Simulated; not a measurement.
# Rb2ZnPb: a trial structure relaxed, part 2 of 2

Aim: relax a trial structure of Rb2ZnPb and see where it ends.

DFT PBE, scalar-relativistic, plane waves, PAW.

## (4) Full relaxation

The end of the coarse run is made exact in the group found at a tolerance of 0.06 Å and reduced to its primitive cell.

Contents of input.yaml:

```yaml
crystal:
  lattice:
    - [5.2736720023, 0.0, 0.0]
    - [0.0, 5.2736720023, 0.0]
    - [0.0, 0.0, 7.4832157553]
  atoms:
    - { symbol: Rb, position: [0.0, 0.0, 0.5] }
    - { symbol: Rb, position: [0.5, 0.5, 0.0] }
    - { symbol: Zn, position: [0.5, 0.5, 0.5] }
    - { symbol: Pb, position: [0.0, 0.0, 0.0] }
basis:
  ecutwfc: 420
kpoints:
  mp_grid: { grid: [10, 10, 6] }
hamiltonian:
  xc: pbe
scf:
  occupations: { method: gaussian, width: 0.1 }
output:
  forces: true
  stress: true
  eigenvalues: true
  write_density: true
  write_potential: true
  elf: true
  volumetric_format: npy
relax:
  adjacent_minimum: "off"
  f_tol: 0.01
  max_steps: 80
  cell: { stress_tol: 0.05 }
```

Run with:

```
$ dft run input.yaml --threads 1 --pin off --max-ram 2048MiB --backend cpu --events-out ev --progress --plain --runs-dir out
```

The program printed, shortened:

```text
Warning: RAYON_NUM_THREADS=1 ignored (pool sized by the plan → 1); use --threads N
[...]
Pseudopotentials: kind: paw
Pseudopotential: Rb, paw, valence charge 9, recommended cutoff 420 eV (normal), Rb.paw
Pseudopotential: Zn, paw, valence charge 12, recommended cutoff 420 eV (normal), Zn.paw
Pseudopotential: Pb, paw, valence charge 14, recommended cutoff 420 eV (normal), Pb.paw
Functional definition: PBE
[...]
Crystal: 4 atoms, lattice volume = 208.120 Å³
Basis set: ecut = 420 eV, 4129 PW (Γ), exchange–correlation on 72×72×108 points (8 copies of the dense FFT grid, shifted against one another)
Bands: 27, of which v1, the nominal top of the filled ones, is band 22 counted from 1 (21 counted from 0)
Symmetry: 16 space group operations
Space group: P4/mmm (ITA 123), of the structure as read, at distance tolerance 5.9e-5 Å
k-points: 84 of 600
[...]
  atom   3  Zn     0.00000000     0.00000000     0.00000000
  atom   4  Pb    -0.00000000     0.00000000     0.00000000
[...]
--- Stress (GPa, compression-positive) ---
        0.005160       0.000000       0.000000
        0.000000       0.005160       0.000000
        0.000000       0.000000       0.001391
  P = ⅓ Tr σ = 0.0039 GPa (0.039 kbar)
--- Band table (eV; the first three rows and the last of 84) ---
[... band rows left out ...]
[...]
--- Relaxed structure (3 steps of the walk, 3 accepted, 1 SCFs on fresh bases) ---
  F+E_penalty+E_count = -21758.92524006 eV   max|allowed force component| = 1.341e-29 eV/Å   (the final SCF, on the basis selected at the relaxed cell)
  cell:  # Å, volume = 212.3858 Å³
    - [5.308438541534079, 0.0, 0.0]
    - [0.0, 5.308438541534079, 0.0]
    - [0.0, 0.0, 7.5368846610661615]
  atoms:
    - { symbol: Rb, position: [-7.4113799924976165e-37, -5.5724661597726435e-39, 0.5] }
    - { symbol: Rb, position: [0.5, 0.5, 0.0] }
    - { symbol: Zn, position: [0.5, 0.5, 0.5] }
    - { symbol: Pb, position: [1.556947045040477e-36, -3.343479695863587e-39, 0.0] }
```

Run time: 2 min. Hardware: 1 thread of Arm Neoverse V1, shared host; peak memory 0.7 GiB.

Step by step:

| step | energy from step 1 (eV/cell) | largest force component (eV/Å) | pressure (GPa) | volume (Å³) |
| --- | --- | --- | --- | --- |
| 1 | 0.0000 | 0.0000 | 0.16 | 208.12 |
| 2 | -0.0010 | 0.0000 | 0.11 | 209.35 |
| 3 | -0.0019 | 0.0000 | 0.00 | 212.39 |
| 4 | -0.0021 | 0.0000 | 0.00 | 212.39 |

Step 1 is the start. Step 4 repeats the geometry before it on a plane-wave basis chosen anew for that cell, so its energy need not be comparable with the rows above.

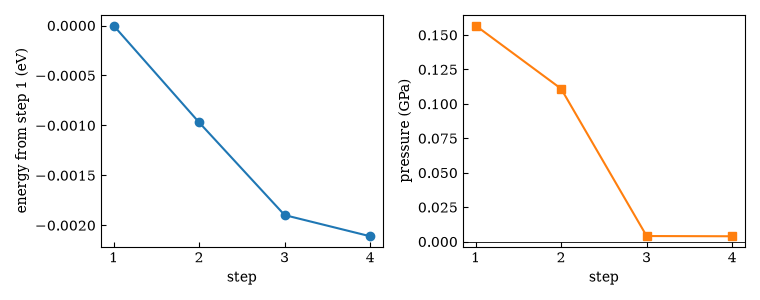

Energy and pressure along the relaxation.

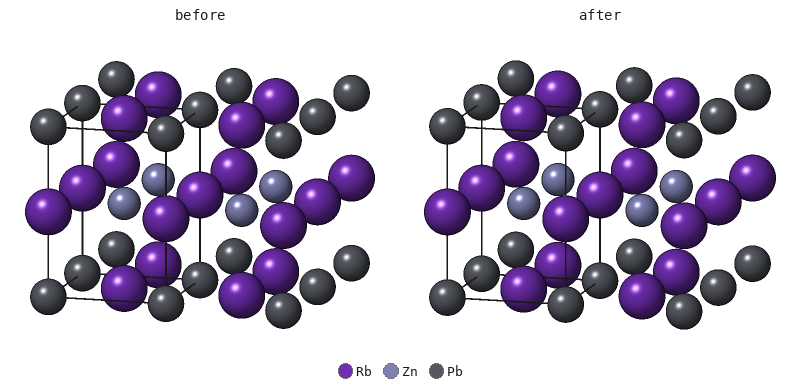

The structure before (left) and after (right) the relaxation, drawn at the same scale. The change is too small to see at this scale.

|  | before | after | change |
| --- | --- | --- | --- |
| a (Å) | 5.274 | 5.308 | +0.7 % |
| b (Å) | 5.274 | 5.308 | +0.7 % |
| c (Å) | 7.483 | 7.537 | +0.7 % |
| volume (Å³/atom) | 52.03 | 53.10 | +2.0 % |
| shortest distance (Å) | 3.729 | 3.754 | +0.7 % |
| space group (0.01 Å) | P4/mmm | P4/mmm | same |

Forces and stress were held to the start's 16 operations: a distortion of lower symmetry was not tested.

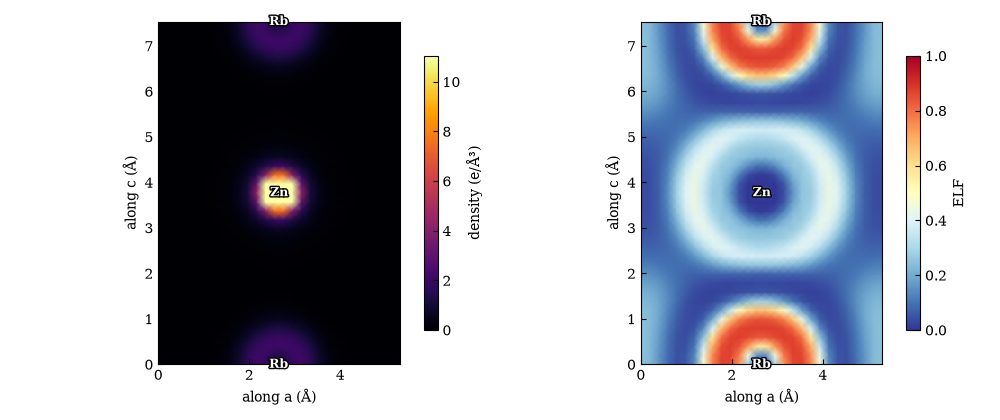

Density (left) and ELF (right) in a lattice plane of the grid's cell (edges 5.31 and 7.54 Å, at 0.500 of the third edge), which holds Rb and Zn. Only atoms in the plane are labelled; the density scale stops at 11.05 e/Å³. Both are smooth fields of the valence electrons: close to the nuclei they are not physical.

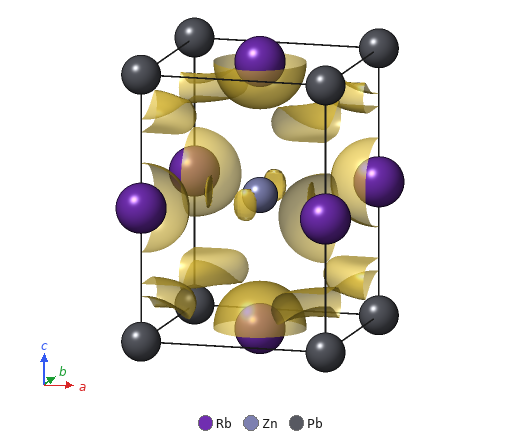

Surface of ELF = 0.43, drawn in one cell.

Maxima of ELF outside the ion cores: 0.49 beside Pb, off the lines to its neighbours, 1.6 Å from Pb.

## (5) Results

This closing draws on all 2 parts. Changes of volume or cell count from the first structure of part 1.

```
                              quantity                                                                      value
symmetry at the end (tolerance 0.05 Å)                                               space group P4/mmm (No. 123)
                     conventional cell  a = 5.308 Å, b = 5.308 Å, c = 7.537 Å, α = 90.00°, β = 90.00°, γ = 90.00°
                                volume                                                              53.10 Å³/atom
              energy over the elements                                                              +0.31 eV/atom
                       gap on the mesh                                                               none (metal)
```

What this shows: The space group P4/mmm (No. 123) is kept, and the volume per atom grows by 55.5 % from the first guess. The formation energy is positive, so the separate elements lie lower. No finished test with a distortion of lower symmetry is shown, so the end may be a saddle point. Spin-orbit coupling is left out for Pb.
